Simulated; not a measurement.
## A point defect in HfO2: an electron-density study

Supercell: a = 8.50 Å, b = 8.50 Å, c = 9.48 Å, α = 108.21°, β = 110.82°, γ = 104.79°.

Level of theory: DFT PBE, scalar-relativistic, plane waves, PAW.

Core electrons are frozen (PAW), so the maps are meaningful between the atoms, not at the nuclei.

## 1. The defect

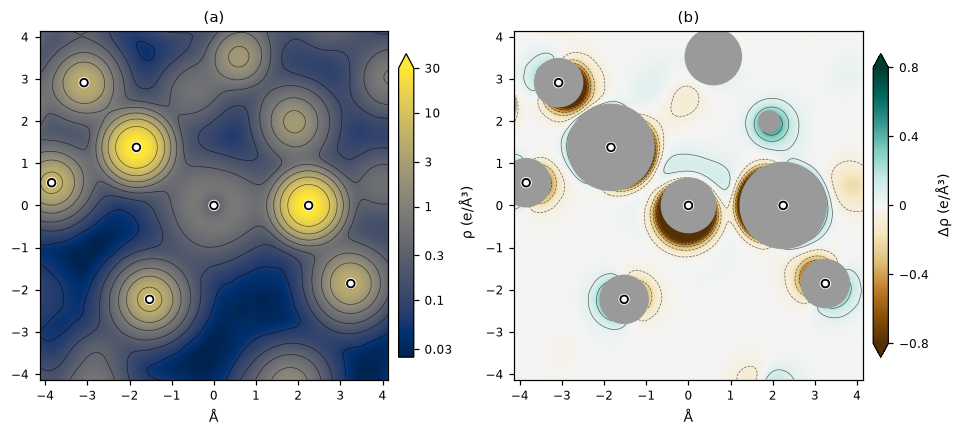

A point defect in HfO2, in a 48-site supercell (relaxed): (a) valence pseudo-density and (b) its difference from the perfect crystal, on a plane through the defect site (centre) and two of its neighbours; periodic copies of the defect may show near the edges. Circles mark nuclei; grey discs cover the cores in (b).

Host space group P2_1/c; k mesh 2×2×2, Gaussian smearing of 0.05 eV; spin-polarised. Periodic copies of the defect are only 8.5 Å apart, so its states may overlap. The defect started at one place with small seeded moments; other sites and spin states weren't tried.

Question: Which defect is it: B on an oxygen site, interstitial H or a hafnium vacancy?

Answer: B on an oxygen site: the site holds an atom whose density differs from that of its host twins. Counted by group (filled d shells left out), the cell holds 3 valence electrons fewer than the perfect one.

## 2. Spin

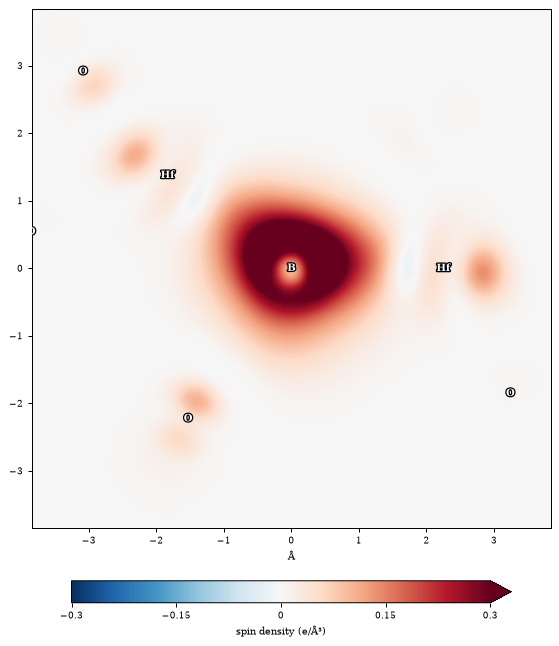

*B on an oxygen site in HfO2 (48-site supercell, relaxed). Spin density (up less down): a map on a plane through the defect site (centre) and two of its neighbours; periodic copies of the defect may show near the edges.*

Question: How large is the moment, and where does it sit?

Answer: The supercell carries 3.0 μB.
- The unpaired spin is localised: about 85 % of it stands above the even share that like atoms far from the site hold, and about 75 % lies on the five atoms within 2.4 Å of the site, out of 48. The largest shares are on the B atom at the site (60 %) and one Hf atom 2.2 Å from the site (under 10 %).
- Shares are sums over atomic cells sized by the Bader volumes, so neighbours' cells catch the tails of the central atom's orbitals, and their own moments can be near zero or opposite.

## 3. States near the Fermi level

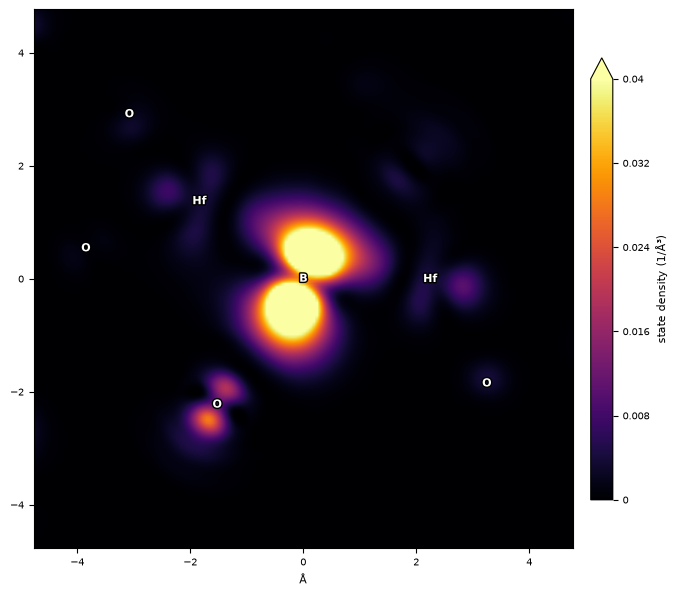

B on an oxygen site in HfO2 (48-site supercell, relaxed). Density of the Kohn–Sham states between −0.51 and −0.33 eV from the Fermi level (set midway between the highest filled and lowest empty level), scaled to one electron: a map on a plane through the defect site (centre) and two of its neighbours; periodic copies of the defect may show near the edges.

Question: Describe this state.

Answer: The state is localised: about 85 % of it stands above the even share that like atoms far from the site hold, and about 65 % lies on the five atoms within 2.4 Å of the site, out of 48. The largest shares are on the B atom at the site (50 %), one Hf atom 2.4 Å from the site (10 %) and one O atom 2.6 Å from the site (under 10 %).
- Shares are sums over atomic cells sized by the Bader volumes.
- Projected on a minimal set of atomic orbitals, a measure other than the cells, its character is B 2p (50 %), O 2p (25 %) and Hf 5d (20 %).
- The window holds 1 spin-orbital, filled, all of one spin.
- The perfect supercell's gap on this k mesh is 4.2 eV (semilocal functionals narrow gaps, and a coarse mesh can miss the band edges).

## 4. Another window

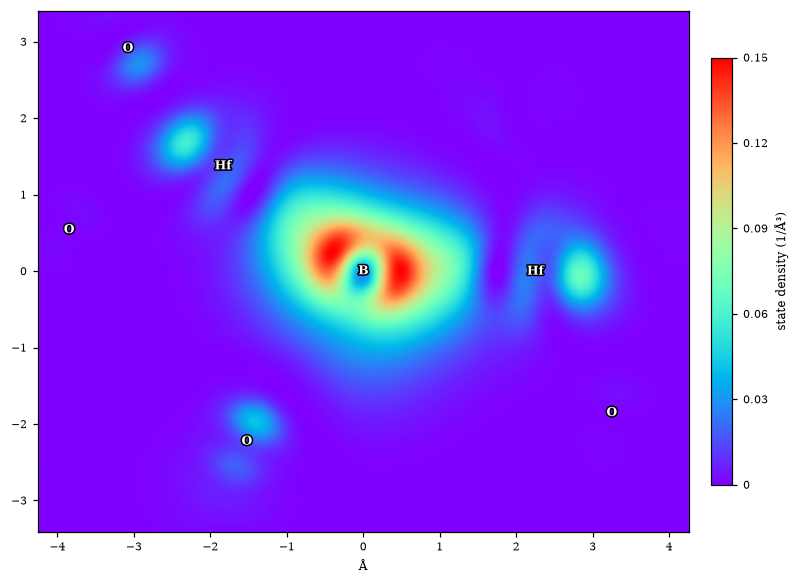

B on an oxygen site in HfO2 (48-site supercell, relaxed). Density of the Kohn–Sham states between +0.33 and +0.71 eV from the Fermi level (set midway between the highest filled and lowest empty level), scaled to one electron: a map on a plane through the defect site (centre) and two of its neighbours; periodic copies of the defect may show near the edges.

Question: Describe this state.

Answer: The summed density of these states is localised: about 80 % of it stands above the even share that like atoms far from the site hold, and about 70 % lies on the five atoms within 2.4 Å of the site, out of 48. The largest shares are on the B atom at the site (45 %), one Hf atom 2.2 Å from the site (10 %) and two Hf atoms 2.3 Å from the site (10 % together).
- Shares are sums over atomic cells sized by the Bader volumes.
- Projected on a minimal set of atomic orbitals, a measure other than the cells, its character is B 2p (45 %), Hf 5d (35 %) and O 2p (15 %).
- The window holds 2 spin-orbitals, empty, all of one spin.
- The perfect supercell's gap on this k mesh is 4.2 eV (semilocal functionals narrow gaps, and a coarse mesh can miss the band edges).

## 5. Changing the charge

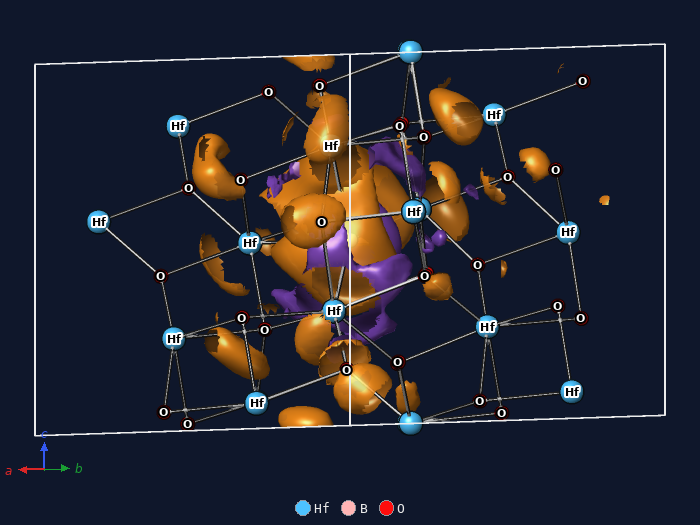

B on an oxygen site in HfO2 (48-site supercell, charge −1 at the neutral defect's positions). Change of density from the neutral defect, for each electron added, positive where density is gained: orange surfaces at +0.006 and purple ones at −0.006 1/Å³, in the supercell (defect at the centre) seen along [110] (the regions close to the nuclei are left out). Cores are masked to 1.0 Å (Hf), 0.7 Å (B) and 0.6 Å (O).

Host space group P2_1/c; k mesh 2×2×2, Gaussian smearing of 0.05 eV; spin-polarised; the charge is compensated by a uniform background, with no correction for the cell's size. Periodic copies of the defect are only 8.5 Å apart, so its states may overlap. The defect started at one place with small seeded moments; other sites and spin states weren't tried.

Question: Where does the charge come from or go?

Answer: The map is the change of the whole density, so it holds the host's screening as well as the carrier: about 30 % of it stands above the even share that like atoms far from the site hold, and about 35 % lies on the five atoms within 2.4 Å of the site, out of 48. The largest shares are on the B atom at the site (20 %).
- Shares are sums over atomic cells sized by the Bader volumes.
- The moment goes from 3.0 to 2.0 μB.
- The moment changes by about one μB, so the electron added is of one spin; this alone doesn't say whether it belongs to the defect or to a host band.

Run times: 5.4 min (neutral defect), 33 s (perfect supercell), 5.9 min (state densities) and 5.8 min (charged defect), on 4 threads of AMD EPYC 7R43 64-Core Processor (Zen 3), with other jobs on the host.
